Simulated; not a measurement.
# Angle-resolved view of trilayer T-TiS2, part 3 of 3

Wanted: the bands by layer, the work function or ionisation potential, and valence spectra of trilayer T-TiS2.

DFT, PBEsol, plane-wave PAW, default files, scalar-relativistic.

So far. Step 2 (The crystal that the slab is cut from): At this lattice the functional leaves a pressure of -3.5 GPa, which narrows the bands against the functional's own equilibrium. At the Fermi level the DOS is 0.21 states/eV a cell, and on the broadened curves Ti 3d holds 53 % of the total there.

The database entry behind the starting cell is an old determination (1949), so it need not match the best structure at ambient conditions.

**3. Layer-resolved bands, DOS and potential (continued)**

The intensity has structure finer than the step of the table below, so its rows give means over 1 eV, whole bins alone (the curve runs from -15.8 to 1.43 eV). Peaks (eV: height): S K-beta -2.8: 99.8; S K-beta, E along x -2.9: 103; S K-beta, E along y -2.9: 103; S K-beta, E along z -2.7: 94.7; S L2,3 -12.1: 99.9.

Shapes are the site's partial DOS without matrix elements, which overweights lines from ligand s bands. The intensity by emission energy less the core level's binding energy, zero at the Fermi level; means over each step; values in % of the unpolarised maximum:

| emission energy less the core level's binding energy (eV) | S K-beta | S K-beta, E along x | S K-beta, E along y | S K-beta, E along z | S L2,3 | Ti L-alpha |
| --- | --- | --- | --- | --- | --- | --- |
| -15 | 0.559 | 0.530 | 0.530 | 0.617 | 5.68 | 0.634 |
| -14 | 0.884 | 0.808 | 0.808 | 1.03 | 16.5 | 1.38 |
| -13 | 1.53 | 1.35 | 1.35 | 1.90 | 50.2 | 4.51 |
| -12 | 1.83 | 1.55 | 1.55 | 2.40 | 86.3 | 9.06 |
| -11 | 1.40 | 1.28 | 1.28 | 1.65 | 26.5 | 3.45 |
| -10 | 1.45 | 1.43 | 1.43 | 1.50 | 7.52 | 1.32 |
| -9 | 1.92 | 1.94 | 1.94 | 1.89 | 3.50 | 0.985 |
| -8 | 2.94 | 3.00 | 3.00 | 2.84 | 2.05 | 1.12 |
| -7 | 5.47 | 5.60 | 5.60 | 5.20 | 1.40 | 1.80 |
| -6 | 15.5 | 16.0 | 16.0 | 14.6 | 1.27 | 5.58 |
| -5 | 48.6 | 49.9 | 49.9 | 46.0 | 2.70 | 23.1 |
| -4 | 67.6 | 71.1 | 71.1 | 60.6 | 4.47 | 35.2 |
| -3 | 91.0 | 93.6 | 93.6 | 85.9 | 4.56 | 77.3 |
| -2 | 84.1 | 82.3 | 82.3 | 87.5 | 4.31 | 46.7 |
| -1 | 55.0 | 49.2 | 49.2 | 66.6 | 1.72 | 22.8 |
| 0 | 17.3 | 14.6 | 14.6 | 22.3 | 0.465 | 6.47 |

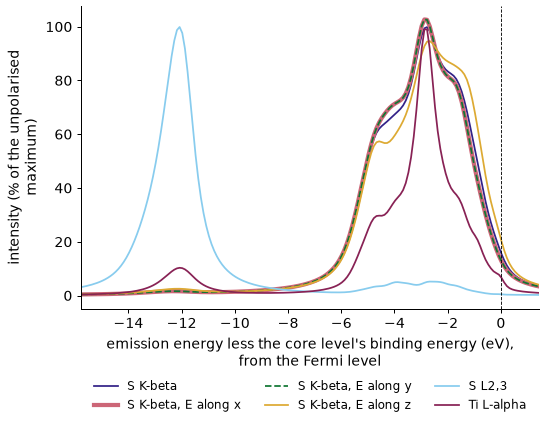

Intensity against emission energy less the core level's binding energy.

Shapes are the site's partial DOS without matrix elements, which overweights lines from ligand s bands. Emission peaks, by row:

| line | energy (eV) | height (%) |
| --- | --- | --- |
| S K-beta | -2.8 | 100 |
| S K-beta, E along x | -2.85 | 103 |
| S K-beta, E along y | -2.85 | 103 |
| S K-beta, E along z | -4.6 | 57.37 |
| S K-beta, E along z | -2.7 | 94.77 |
| S L2,3 | -12.1 | 100 |
| S L2,3 | -3.9 | 5.018 |
| Ti L-alpha | -12.05 | 10.34 |
| Ti L-alpha | -2.85 | 100 |

Recipe: projected DOS times atomic cross section and asymmetry factor (linear light, 10° from the polarisation), occupied states only, Fermi edge at 300 K, a Lorentzian width of 0.2 eV growing by 0.08 eV per eV of binding energy, and a resolution of 0.35 eV. Each atom is damped by exp[−depth/(λ cos θ)], θ = 0° from the normal, λ from the universal curve. Curves are cut 10 eV under the photon energy, above any shell that the free atom's threshold puts out of reach, or at the lower edge of the window: 10.9 eV at 21.2 eV, 15.8 eV at 40.8 eV, 15.8 eV at 400 eV, 15.8 eV at 1486.7 eV and 15.8 eV at 9251.7 eV. A star in tables and legends marks shells that hold the states left over by the projection (1.0 % of the filled ones), a stand-in for orbitals that the files don't project on. Matrix elements of the solid and inelastic losses aren't modelled, nor non-dipole terms, which matter above 3 keV.

How the area divides among the shells (%):

| shell | 21.2 eV | 40.8 eV | 400 eV | 1486.7 eV | 9251.7 eV |
| --- | --- | --- | --- | --- | --- |
| S 3s | 0.0 | 18.9 | 34.0 | 64.7 | 89.9 |
| S 3p | 78.1 | 11.6 | 51.0 | 29.9 | 5.1 |
| Ti 4s | 0.2 | 0.9 | 1.1 | 2.5 | 4.8 |
| Ti 3d | 21.7 | 68.6 | 13.6 | 2.7 | 0.1 |

Regions along c: top from 19.2 to 25.3 Å, middle from 12.5 to 16.7 Å.

States with weight above 0.08 nearest the zero at K of the zone, within the window kept, -5.6 to 1.7 eV (levels that the program groups as degenerate share a row):

| E (eV) | weight, total | weight, top | weight, middle |
| --- | --- | --- | --- |
| -2.65 | 2.00 | 0.37 | 0.75 |
| -2.63 | 1.00 | 0.27 | 0.05 |
| -2.37 | 2.00 | 0.65 | 0.15 |
| -2.29 | 1.00 | 0.12 | 0.45 |
| -2.15 | 2.00 | 0.38 | 0.74 |
| 1.05 | 1.00 | 0.15 | 0.66 |
| 1.08 | 1.00 | 0.44 | 0.00 |
| 1.09 | 1.00 | 0.30 | 0.34 |
| 1.49 | 2.00 | 0.42 | 0.99 |
| 1.63 | 2.00 | 0.83 | 0.12 |

States with weight above 0.08 nearest the zero at Γ of the zone, within the window kept, -5.6 to 1.7 eV (levels that the program groups as degenerate share a row):

| E (eV) | weight, total | weight, top | weight, middle |
| --- | --- | --- | --- |
| -1.12 | 1.00 | 0.28 | 0.12 |
| -0.22 | 2.00 | 0.18 | 1.25 |
| -0.08 | 1.00 | 0.20 | 0.35 |
| -0.04 | 2.00 | 0.54 | 0.01 |
| 0.05 | 2.00 | 0.37 | 0.61 |
| 0.41 | 2.00 | 0.31 | 1.30 |
| 0.43 | 2.00 | 0.89 | 0.01 |
| 0.44 | 2.00 | 0.58 | 0.68 |
| 1.05 | 1.00 | 0.26 | 0.32 |
| 1.39 | 1.00 | 0.31 | 0.07 |

States with weight above 0.08 nearest the zero at M of the zone, within the window kept, -5.6 to 1.7 eV (levels that the program groups as degenerate share a row):

| E (eV) | weight, total | weight, top | weight, middle |
| --- | --- | --- | --- |
| -1.75 | 1.00 | 0.16 | 0.53 |
| -1.48 | 1.00 | 0.30 | 0.02 |
| -1.31 | 1.00 | 0.17 | 0.40 |
| -1.22 | 1.00 | 0.18 | 0.37 |
| 0.00 | 1.00 | 0.24 | 0.40 |
| 0.14 | 1.00 | 0.36 | 0.03 |
| 0.20 | 1.00 | 0.15 | 0.48 |
| 1.49 | 1.00 | 0.14 | 0.72 |
| 1.50 | 1.00 | 0.48 | 0.00 |
| 1.50 | 1.00 | 0.35 | 0.28 |

The largest force component on a free atom is 0.113 eV/Å, so the geometry isn't quite at rest for these settings. At the Fermi level the DOS is 1.37 states/eV a cell, and on the broadened curves S 3p holds 48 % of the total there.

**4. Outcome**

```yaml
work_function: 5.85 eV
ti_3d_centre_of_the_filled_part_above_minus_10_ev_from_the_plotted_curve_middle: -2.96 eV
```

The Fermi level of trilayer T-TiS2 lies 5.85 eV below the vacuum. At 21.2 eV the valence spectrum has its highest listed peak within 10.5 eV at 2.8 eV (S 3p). At 1486.7 eV the valence spectrum has its highest listed peaks within 13 eV at 2.8 eV (S 3p) and 12.1 eV (S 3s). The shell named is the one with most of the intensity, cross sections included, not always the one with most states there. In the main run, from 1486.7 eV towards hard X-rays the S 3s share grows by 25 points, as its cross section falls more slowly with photon energy than those of the shells it gains on. The run has no spin polarisation and ends without a clear gap; magnetic or distorted states weren't searched for. The in-plane lattice is the parent's, not this functional's own. Small or evenly spaced maxima in the DOS and spectra can be ripples of the k-mesh.

Measured cost of the runs behind these results (PBEsol, TiS2, cutoff 420 eV), all on 4 threads of Arm Neoverse V1, shared host:

| run | atoms | k-mesh | dense mesh | wall time |
| --- | --- | --- | --- | --- |
| SCF, fields at the nuclei and DOS | 3 | 12×12×6 | 12×12×8 | 5.4 s |
| SCF, states at listed k-points, fields at the nuclei and DOS | 9 | 12×12×1 | – | 15 s |

[Logs are printed without paths, hosts, clocks, repeated set-up lines and the standing remarks that a program may print on its own settings, such as how far it seeks lower states.]

[Hosts, paths, dates, database ids (printed as entryN), source tags and the programs' standing remarks are cut or masked in the printed files.]

[Maps of the electrostatic potential energy from the program leave out the sawtooth potential of an applied field or a dipole correction, so their vacuum need not be flat; work functions include it.]
